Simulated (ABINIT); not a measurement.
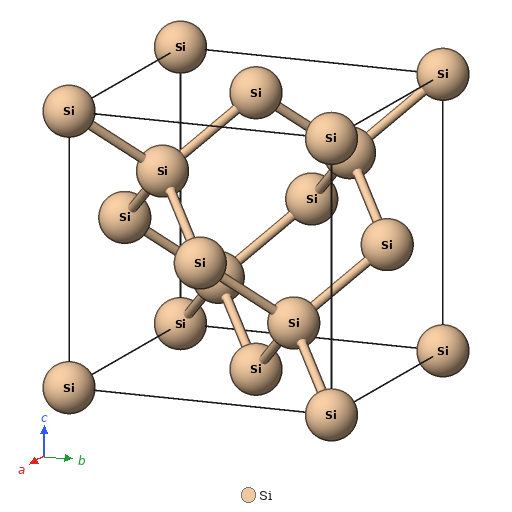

System: Si, space group Fd-3m (No. 227). The picture shows the conventional cell.

Starting cell:
```
Si
1.0
     0.00000    2.72185    2.72185
     2.72185    0.00000    2.72185
     2.72185    2.72185    0.00000
Si
2
Direct
  0.50000 0.50000 0.50000
  0.75000 0.75000 0.75000
```

Method: plane-wave DFT, no spin polarisation; energies at scaled volumes of the given cell, shape and fractions fixed, counted from the fit's minimum, third-order Birch-Murnaghan fit (ABINIT 10.8.3). Level: r2SCAN.

| setting | value |
| --- | --- |
| k mesh | 8×8×8 |
| occupations | Fermi–Dirac |
| smearing width | 0.05 eV |
| potentials | JTH PAW PBE v2.0 |
| wave cutoff | 489.8 eV |
| program settings | ecut fine grid 979.61 eV |

Describe the result: the energy and pressure against volume. The volume takes the values 18.95, 19.36, 19.76, 20.16, 20.57, 20.97, 21.37 Å³/atom.

A third-order Birch–Murnaghan fit gives V0 = 20.15 Å³/atom, B0 = 94.3 GPa and B′ = 4.1. The energy is 23.07 meV/atom at volume 18.95 Å³/atom and 19.86 meV/atom at 21.37 Å³/atom; the lowest computed point is at volume 20.16 Å³/atom (0.04 meV/atom), in a single well. The pressure falls from 6.45 GPa at volume 18.95 Å³/atom to −5.16 GPa at 21.37 Å³/atom, and changes sign near 20.13 Å³/atom.

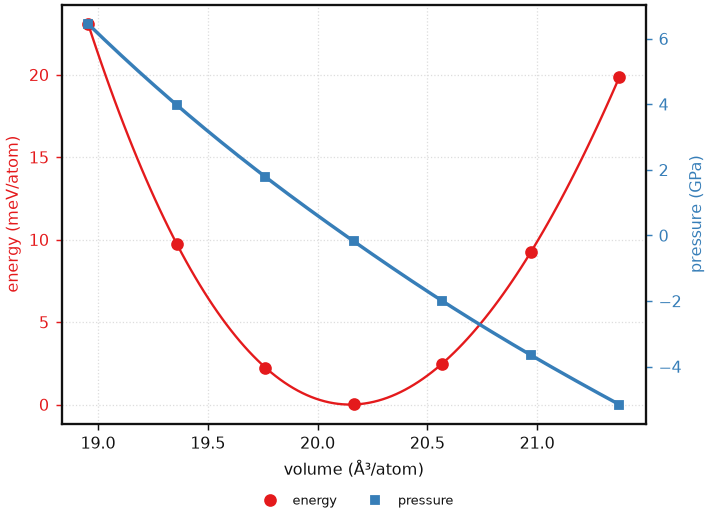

Keep in mind: pressures at fixed basis lie under the slope of the energies.

The r2SCAN equation of state behind this (2 atoms in its input) took 5.2 min of wall time on one thread of Intel Xeon 6975P-C (Granite Rapids). Launch command: `abinit run.abi > log 2>&1`. The host was shared with other jobs, which can slow a run.
